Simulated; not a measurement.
## Phonon calculation, with input and output: AlNi (part 1 of 2)

The run: phonon calculation of AlNi (2 atoms in the cell). Method and program: DFT, LDA, all-electron LAPW, scalar-relativistic; harmonic phonons by finite displacements, no spin polarisation.

The structure derives from an entry of the Crystallography Open Database. It belongs to a series of runs on one base structure; here: volume scaled by 0.985. Figures and captions count atoms from 1; the log counts them from 0 in places.

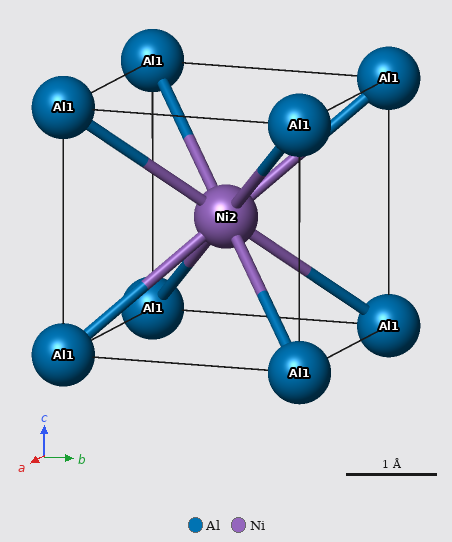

Fig. 1: The input geometry (ball-and-stick view of the cell of the calculation, seen slightly off an axis; atoms are numbered from 1 in the order of the input). Near neighbours in the crystal (not all of them lie inside the picture): Al has 8 Ni at 2.44 Å; Ni has 8 Al at 2.44 Å.

## The input
```yaml
crystal:
  lattice:
    - [2.81878261124, 0.0, 0.0]
    - [0.0, 2.81878261124, 0.0]
    - [0.0, 0.0, 2.81878261124]
  atoms:
    - { symbol: Al, position: [0.0, 0.0, 0.0] }
    - { symbol: Ni, position: [0.5, 0.5, 0.5] }
kpoints:
  mp_grid: { grid: [12, 12, 12] }
scf:
  occupations: { method: fermi_dirac, width: 0.08 }
hamiltonian:
  xc: lda
  pseudopotentials: { kind: all_electron, lapw: { basis_error: 0.001 } }
phonons:
  qmesh: [2, 2, 2]
  qpath:
    path:
      - [0.0, 0.0, 0.0]
      - [0.0, 0.5, 0.0]
      - [0.5, 0.5, 0.0]
      - [0.0, 0.0, 0.0]
      - [0.5, 0.5, 0.5]
      - [0.0, 0.5, 0.0]
      - [0.5, 0.5, 0.5]
      - [0.5, 0.5, 0.0]
    npoints: 6
  temperatures: { t_min: 0, t_max: 1000, t_step: 100 }
```

Hardware: 2 threads of Arm Neoverse V1, 24 GiB of memory available, shared host.

Launch command:
```bash
dft run input.yaml --threads 2 --pin off --max-ram 5120MiB --backend cpu --events-out ev --progress --plain --runs-dir out
```

## What the program printed
```
LAPW: plane waves up to 8.750 Å⁻¹, error target 1.0e-3 eV per atom; small_component_spin mean_spin; Al in spheres of 1.090 Å, 11 of its electrons in bands, Dirac shells []; Ni in spheres of 1.278 Å, 18 of its electrons in bands, Dirac shells [] (how accurate: hamiltonian.pseudopotentials.lapw.basis_error, Limitations)
Engine: dft, aarch64-unknown-linux-gnu
Pseudopotentials: kind: all_electron
Pseudopotential: Al, LAPW, valence charge 11, lapw/all_electron/scalar/gaussian/Al, Koelling and Harmon's equation, gaussian nucleus
Pseudopotential: Ni, LAPW, valence charge 18, lapw/all_electron/scalar/gaussian/Ni, Koelling and Harmon's equation, gaussian nucleus
Functional definition: SPW92
  exchange = slater_x
  correlation = pw_c
Crystal: 4 atoms, lattice volume = 44.793 Å³
Basis set: ecut = 291.7246498184975 eV, 507 PW (Γ), exchange–correlation at level 2
Bands: 38, of which v1, the nominal top of the filled ones, is band 29 counted from 1 (28 counted from 0)
Symmetry: 32 space group operations
k-points: 112 of 864
Non-local potential: Al, projectors of the file, none
Non-local potential: Ni, projectors of the file, none
Initial density: superposition of atomic densities (chi_scale 0.1, normalization cell, long waves kept (reshape's long-wave potential 0.00 eV rms))
Initial wavefunctions: plane waves of lowest kinetic energy (no species holds an atomic orbital)
Functional: x = slater, c = lda
iter 1 solved again at ethr=2.71e-3 eV; its pass at ethr=1.00e-1 eV (dr2=1.57e0 eV) is discarded
SCF iter   1: F=—  HF=-95802.946980 eV  |F-HF|=—  |Δ(HF+E_count)|=         —  Δρ=4.73e-2  dr2=1.57e0  ethr=2.71e-3  ⟨swp⟩=2.0  Hψ=29622  notcnv=0
preconditioner: auto → Kerker (q_TF=auto, 2.848 Å⁻¹)  [metal: Δε(μ)=0.092 eV  Ē_g=10.731 eV  σ=0.080 eV  W_gap=0.27  n_scr=16 (ndim 8)  ℏωp=28.3 eV  f_vac=0.000  D(μ)=1.26/eV (n_scr^D=8)]
SCF iter   2: F=—  HF=-95804.086352 eV  |F-HF|=—  |Δ(HF+E_count)|=    1.14e0  Δρ=3.68e-2  dr2=4.14e-1  ethr=2.71e-3  ⟨swp⟩=2.7  Hψ=12556  notcnv=0  defer=1  recentre
SCF iter   3: F=—  HF=-95802.292173 eV  |F-HF|=—  |Δ(HF+E_count)|=    1.79e0  Δρ=2.91e-2  dr2=6.20e-1  ethr=7.13e-4  ⟨swp⟩=3.0  Hψ=13157  notcnv=0
SCF iter   4: F=—  HF=-95802.030019 eV  |F-HF|=—  |Δ(HF+E_count)|=   2.62e-1  Δρ=9.30e-3  dr2=6.00e-2  ethr=7.13e-4  ⟨swp⟩=2.1  Hψ=12336  notcnv=0
SCF iter   5: F=—  HF=-95802.007872 eV  |F-HF|=—  |Δ(HF+E_count)|=   2.21e-2  Δρ=4.06e-3  dr2=1.31e-2  ethr=1.03e-4  ⟨swp⟩=2.0  Hψ=11358  notcnv=0
iter 6 solved again at ethr=5.17e-7 eV; its pass at ethr=2.25e-5 eV (dr2=3.00e-4 eV) is discarded
SCF iter   6: F=—  HF=-95802.003543 eV  |F-HF|=—  |Δ(HF+E_count)|=   4.33e-3  Δρ=7.28e-4  dr2=2.99e-4  ethr=5.17e-7  ⟨swp⟩=2.0  Hψ=19805  notcnv=0
SCF iter   7: F=—  HF=-95802.003462 eV  |F-HF|=—  |Δ(HF+E_count)|=   8.11e-5  Δρ=2.35e-4  dr2=2.26e-5  ethr=5.16e-7  ⟨swp⟩=2.0  Hψ=11354  notcnv=0
SCF iter   8: F=—  HF=-95802.003457 eV  |F-HF|=—  |Δ(HF+E_count)|=   4.65e-6  Δρ=8.25e-5  dr2=3.05e-6  ethr=3.90e-8  ⟨swp⟩=2.0  Hψ=11354  notcnv=0
SCF iter   9: F=—  HF=-95802.003457 eV  |F-HF|=—  |Δ(HF+E_count)|=   3.77e-7  Δρ=1.73e-5  dr2=1.37e-7  ethr=5.25e-9  ⟨swp⟩=2.0  Hψ=11354  notcnv=0
SCF iter  10: F=—  HF=-95802.003457 eV  |F-HF|=—  |Δ(HF+E_count)|=   7.65e-8  Δρ=5.18e-6  dr2=1.24e-8  ethr=2.37e-10  ⟨swp⟩=2.0  Hψ=11354  notcnv=0
SCF iter  11: F=—  HF=-95802.003457 eV  |F-HF|=—  |Δ(HF+E_count)|=   1.76e-8  Δρ=1.56e-6  dr2=1.26e-9  ethr=2.14e-11  ⟨swp⟩=2.1  Hψ=11369  notcnv=0
SCF iter  12: F=-95802.003457 eV  HF=-95802.003457 eV  |F-HF|=2.18e-10  |Δ(HF+E_count)|=   1.19e-9  Δρ=4.14e-7  dr2=6.73e-11  ethr=2.18e-12  ⟨swp⟩=2.0  Hψ=11354  notcnv=0
SCF 1 converged in 12 iterations: F = -95802.003457 eV  dr2 = 6.73e-11
phonons: the bands overlap, so this run is a metal and interpolates without the dipole-dipole term. If the crystal is really an insulator or semiconductor, its LO-TO splitting is missing
Symmetry: 2 space group operations
k-points: 242 of 864 (time reversal used)
Initial density: handed on by an earlier stage of this run
Initial wavefunctions: plane waves of lowest kinetic energy (no species holds an atomic orbital; no wavefunctions were taken with the density)
iter 1 solved again at ethr=1.36e-6 eV; its pass at ethr=1.00e-1 eV (dr2=7.86e-4 eV) is discarded
SCF iter   1: F=—  HF=-95802.003178 eV  |F-HF|=—  |Δ(HF+E_count)|=         —  Δρ=6.40e-4  dr2=7.84e-4  ethr=1.36e-6  ⟨swp⟩=4.2  Hψ=77389  notcnv=0
preconditioner: auto → Kerker (q_TF=auto, 2.848 Å⁻¹)  [metal: Δε(μ)=0.058 eV  Ē_g=10.089 eV  σ=0.080 eV  W_gap=0.18  n_scr=16 (ndim 8)  ℏωp=28.3 eV  f_vac=0.000  D(μ)=1.65/eV (n_scr^D=16)]
SCF iter   2: F=—  HF=-95802.003429 eV  |F-HF|=—  |Δ(HF+E_count)|=   2.50e-4  Δρ=8.59e-4  dr2=7.17e-4  ethr=1.35e-6  ⟨swp⟩=2.0  Hψ=24535  notcnv=0  recentre
SCF iter   3: F=—  HF=-95802.003138 eV  |F-HF|=—  |Δ(HF+E_count)|=   2.90e-4  Δρ=5.55e-4  dr2=6.35e-4  ethr=1.24e-6  ⟨swp⟩=2.0  Hψ=24535  notcnv=0
SCF iter   4: F=—  HF=-95802.003084 eV  |F-HF|=—  |Δ(HF+E_count)|=   5.45e-5  Δρ=3.44e-4  dr2=1.82e-4  ethr=1.10e-6  ⟨swp⟩=2.0  Hψ=24535  notcnv=0
SCF iter   5: F=—  HF=-95802.003045 eV  |F-HF|=—  |Δ(HF+E_count)|=   3.93e-5  Δρ=1.68e-4  dr2=3.92e-5  ethr=3.13e-7  ⟨swp⟩=2.0  Hψ=24535  notcnv=0
iter 6 solved again at ethr=3.02e-9 eV; its pass at ethr=6.75e-8 eV (dr2=1.75e-6 eV) is discarded
SCF iter   6: F=—  HF=-95802.003032 eV  |F-HF|=—  |Δ(HF+E_count)|=   1.27e-5  Δρ=5.13e-5  dr2=1.75e-6  ethr=3.02e-9  ⟨swp⟩=2.0  Hψ=42808  notcnv=0
SCF iter   7: F=—  HF=-95802.003029 eV  |F-HF|=—  |Δ(HF+E_count)|=   2.58e-6  Δρ=1.47e-5  dr2=2.05e-7  ethr=3.02e-9  ⟨swp⟩=2.0  Hψ=24535  notcnv=0
SCF iter   8: F=—  HF=-95802.003029 eV  |F-HF|=—  |Δ(HF+E_count)|=   4.19e-8  Δρ=9.23e-6  dr2=9.95e-8  ethr=3.53e-10  ⟨swp⟩=2.0  Hψ=24535  notcnv=0
SCF iter   9: F=—  HF=-95802.003029 eV  |F-HF|=—  |Δ(HF+E_count)|=   1.94e-8  Δρ=2.41e-6  dr2=1.12e-8  ethr=1.72e-10  ⟨swp⟩=2.0  Hψ=24535  notcnv=0
SCF iter  10: F=—  HF=-95802.003029 eV  |F-HF|=—  |Δ(HF+E_count)|=   1.16e-9  Δρ=1.59e-6  dr2=4.59e-9  ethr=1.93e-11  ⟨swp⟩=2.0  Hψ=24535  notcnv=0
SCF iter  11: F=-95802.003029 eV  HF=-95802.003029 eV  |F-HF|=7.28e-11  |Δ(HF+E_count)|=   1.15e-9  Δρ=1.77e-7  dr2=1.40e-11  ethr=7.91e-12  ⟨swp⟩=2.0  Hψ=24535  notcnv=0
SCF 2 converged in 11 iterations: F = -95802.003029 eV  dr2 = 1.40e-11
iter 1 solved again at ethr=9.13e-7 eV; its pass at ethr=1.00e-1 eV (dr2=5.30e-4 eV) is discarded
SCF iter   1: F=—  HF=-95802.003253 eV  |F-HF|=—  |Δ(HF+E_count)|=         —  Δρ=6.59e-4  dr2=5.26e-4  ethr=9.13e-7  ⟨swp⟩=4.3  Hψ=78415  notcnv=0
SCF iter   2: F=—  HF=-95802.003156 eV  |F-HF|=—  |Δ(HF+E_count)|=   9.66e-5  Δρ=4.32e-4  dr2=2.44e-4  ethr=9.07e-7  ⟨swp⟩=2.0  Hψ=24535  notcnv=0
SCF iter   3: F=—  HF=-95802.003102 eV  |F-HF|=—  |Δ(HF+E_count)|=   5.41e-5  Δρ=1.98e-4  dr2=6.17e-5  ethr=4.21e-7  ⟨swp⟩=2.0  Hψ=24535  notcnv=0
SCF iter   4: F=—  HF=-95802.003135 eV  |F-HF|=—  |Δ(HF+E_count)|=   3.26e-5  Δρ=3.37e-4  dr2=1.79e-4  ethr=1.06e-7  ⟨swp⟩=2.0  Hψ=24535  notcnv=0  recentre
iter 5 solved again at ethr=2.76e-9 eV; its pass at ethr=1.06e-7 eV (dr2=1.60e-6 eV) is discarded
SCF iter   5: F=—  HF=-95802.003086 eV  |F-HF|=—  |Δ(HF+E_count)|=   4.84e-5  Δρ=4.72e-5  dr2=1.60e-6  ethr=2.76e-9  ⟨swp⟩=2.0  Hψ=42782  notcnv=0
SCF iter   6: F=—  HF=-95802.003084 eV  |F-HF|=—  |Δ(HF+E_count)|=   1.86e-6  Δρ=1.59e-5  dr2=1.94e-7  ethr=2.75e-9  ⟨swp⟩=2.0  Hψ=24537  notcnv=0
SCF iter   7: F=—  HF=-95802.003084 eV  |F-HF|=—  |Δ(HF+E_count)|=   5.33e-8  Δρ=9.21e-6  dr2=6.64e-8  ethr=3.34e-10  ⟨swp⟩=2.0  Hψ=24535  notcnv=0
SCF iter   8: F=—  HF=-95802.003084 eV  |F-HF|=—  |Δ(HF+E_count)|=   1.48e-8  Δρ=2.32e-6  dr2=7.37e-9  ethr=1.15e-10  ⟨swp⟩=2.0  Hψ=24535  notcnv=0
SCF iter   9: F=-95802.003084 eV  HF=-95802.003084 eV  |F-HF|=3.64e-10  |Δ(HF+E_count)|=   1.59e-9  Δρ=5.73e-7  dr2=4.07e-10  ethr=1.27e-11  ⟨swp⟩=2.0  Hψ=24535  notcnv=0
SCF 3 converged in 9 iterations: F = -95802.003084 eV  dr2 = 4.07e-10
Basis set: ecut = 291.7246498184975 eV, 487 PW (Γ), FFT grids on a1, a2, a2+a3, exchange–correlation at level 2
iter 1 solved again at ethr=2.71e-3 eV; its pass at ethr=1.00e-1 eV (dr2=1.57e0 eV) is discarded
SCF iter   1: F=—  HF=-95802.946993 eV  |F-HF|=—  |Δ(HF+E_count)|=         —  Δρ=4.73e-2  dr2=1.57e0  ethr=2.71e-3  ⟨swp⟩=2.0  Hψ=29599  notcnv=0
preconditioner: auto → Kerker (q_TF=auto, 2.848 Å⁻¹)  [metal: Δε(μ)=0.091 eV  Ē_g=10.727 eV  σ=0.080 eV  W_gap=0.27  n_scr=18 (ndim 8)  ℏωp=28.3 eV  f_vac=0.000  D(μ)=1.26/eV (n_scr^D=10)]
SCF iter   2: F=—  HF=-95804.086219 eV  |F-HF|=—  |Δ(HF+E_count)|=    1.14e0  Δρ=3.68e-2  dr2=4.13e-1  ethr=2.71e-3  ⟨swp⟩=2.7  Hψ=12528  notcnv=0  recentre
SCF iter   3: F=—  HF=-95802.292190 eV  |F-HF|=—  |Δ(HF+E_count)|=    1.79e0  Δρ=2.91e-2  dr2=6.20e-1  ethr=7.13e-4  ⟨swp⟩=3.0  Hψ=13144  notcnv=0
SCF iter   4: F=—  HF=-95802.030022 eV  |F-HF|=—  |Δ(HF+E_count)|=   2.62e-1  Δρ=9.30e-3  dr2=6.00e-2  ethr=7.13e-4  ⟨swp⟩=2.1  Hψ=12337  notcnv=0
SCF iter   5: F=—  HF=-95802.007866 eV  |F-HF|=—  |Δ(HF+E_count)|=   2.22e-2  Δρ=4.06e-3  dr2=1.30e-2  ethr=1.03e-4  ⟨swp⟩=2.0  Hψ=11366  notcnv=0
iter 6 solved again at ethr=5.20e-7 eV; its pass at ethr=2.25e-5 eV (dr2=3.02e-4 eV) is discarded
SCF iter   6: F=—  HF=-95802.003544 eV  |F-HF|=—  |Δ(HF+E_count)|=   4.32e-3  Δρ=7.29e-4  dr2=3.01e-4  ethr=5.20e-7  ⟨swp⟩=2.0  Hψ=19825  notcnv=0
SCF iter   7: F=—  HF=-95802.003462 eV  |F-HF|=—  |Δ(HF+E_count)|=   8.18e-5  Δρ=2.35e-4  dr2=2.26e-5  ethr=5.18e-7  ⟨swp⟩=2.0  Hψ=11364  notcnv=0
SCF iter   8: F=—  HF=-95802.003457 eV  |F-HF|=—  |Δ(HF+E_count)|=   4.67e-6  Δρ=8.26e-5  dr2=3.05e-6  ethr=3.90e-8  ⟨swp⟩=2.0  Hψ=11363  notcnv=0
SCF iter   9: F=—  HF=-95802.003457 eV  |F-HF|=—  |Δ(HF+E_count)|=   3.80e-7  Δρ=1.73e-5  dr2=1.37e-7  ethr=5.27e-9  ⟨swp⟩=2.0  Hψ=11363  notcnv=0
SCF iter  10: F=—  HF=-95802.003457 eV  |F-HF|=—  |Δ(HF+E_count)|=   7.82e-8  Δρ=5.08e-6  dr2=1.19e-8  ethr=2.37e-10  ⟨swp⟩=2.0  Hψ=11363  notcnv=0
SCF iter  11: F=—  HF=-95802.003457 eV  |F-HF|=—  |Δ(HF+E_count)|=   1.65e-8  Δρ=1.56e-6  dr2=1.27e-9  ethr=2.04e-11  ⟨swp⟩=2.2  Hψ=11384  notcnv=0
SCF iter  12: F=-95802.003457 eV  HF=-95802.003457 eV  |F-HF|=2.62e-10  |Δ(HF+E_count)|=   1.21e-9  Δρ=4.11e-7  dr2=6.64e-11  ethr=2.20e-12  ⟨swp⟩=2.0  Hψ=11363  notcnv=0
SCF 4 converged in 12 iterations: F = -95802.003457 eV  dr2 = 6.64e-11
k-points: 260 of 864 (time reversal used)
iter 1 solved again at ethr=7.93e-7 eV; its pass at ethr=1.00e-1 eV (dr2=4.60e-4 eV) is discarded
SCF iter   1: F=—  HF=-95802.003185 eV  |F-HF|=—  |Δ(HF+E_count)|=         —  Δρ=6.21e-4  dr2=4.58e-4  ethr=7.93e-7  ⟨swp⟩=4.3  Hψ=84124  notcnv=0
preconditioner: auto → Kerker (q_TF=auto, 2.848 Å⁻¹)  [metal: Δε(μ)=0.055 eV  Ē_g=10.082 eV  σ=0.080 eV  W_gap=0.17  n_scr=18 (ndim 8)  ℏωp=28.3 eV  f_vac=0.000  D(μ)=1.65/eV (n_scr^D=10)]
SCF iter   2: F=—  HF=-95802.003092 eV  |F-HF|=—  |Δ(HF+E_count)|=   9.30e-5  Δρ=4.05e-4  dr2=2.03e-4  ethr=7.89e-7  ⟨swp⟩=2.0  Hψ=26381  notcnv=0
iter 3 solved again at ethr=2.22e-8 eV; its pass at ethr=3.50e-7 eV (dr2=1.29e-5 eV) is discarded
SCF iter   3: F=—  HF=-95802.003028 eV  |F-HF|=—  |Δ(HF+E_count)|=   6.39e-5  Δρ=9.94e-5  dr2=1.28e-5  ethr=2.22e-8  ⟨swp⟩=2.0  Hψ=46001  notcnv=0
SCF iter   4: F=—  HF=-95802.003052 eV  |F-HF|=—  |Δ(HF+E_count)|=   2.46e-5  Δρ=1.70e-4  dr2=1.55e-5  ethr=2.21e-8  ⟨swp⟩=2.9  Hψ=27205  notcnv=0
SCF iter   5: F=—  HF=-95802.003023 eV  |F-HF|=—  |Δ(HF+E_count)|=   2.91e-5  Δρ=7.94e-6  dr2=2.25e-8  ethr=2.21e-8  ⟨swp⟩=2.1  Hψ=26407  notcnv=0
SCF iter   6: F=—  HF=-95802.003023 eV  |F-HF|=—  |Δ(HF+E_count)|=   5.38e-9  Δρ=2.53e-6  dr2=3.58e-9  ethr=3.88e-11  ⟨swp⟩=3.0  Hψ=28337  notcnv=0
SCF iter   7: F=-95802.003023 eV  HF=-95802.003023 eV  |F-HF|=3.06e-10  |Δ(HF+E_count)|=   1.19e-9  Δρ=6.54e-7  dr2=2.14e-10  ethr=6.17e-12  ⟨swp⟩=2.0  Hψ=26381  notcnv=0
SCF 5 converged in 7 iterations: F = -95802.003023 eV  dr2 = 2.14e-10
iter 1 solved again at ethr=9.10e-7 eV; its pass at ethr=1.00e-1 eV (dr2=5.28e-4 eV) is discarded
```

The LDA phonon run behind this needed 11 min (wall time) on 2 threads of Arm Neoverse V1. The machine was shared, so the time is rough. The program was a development build.
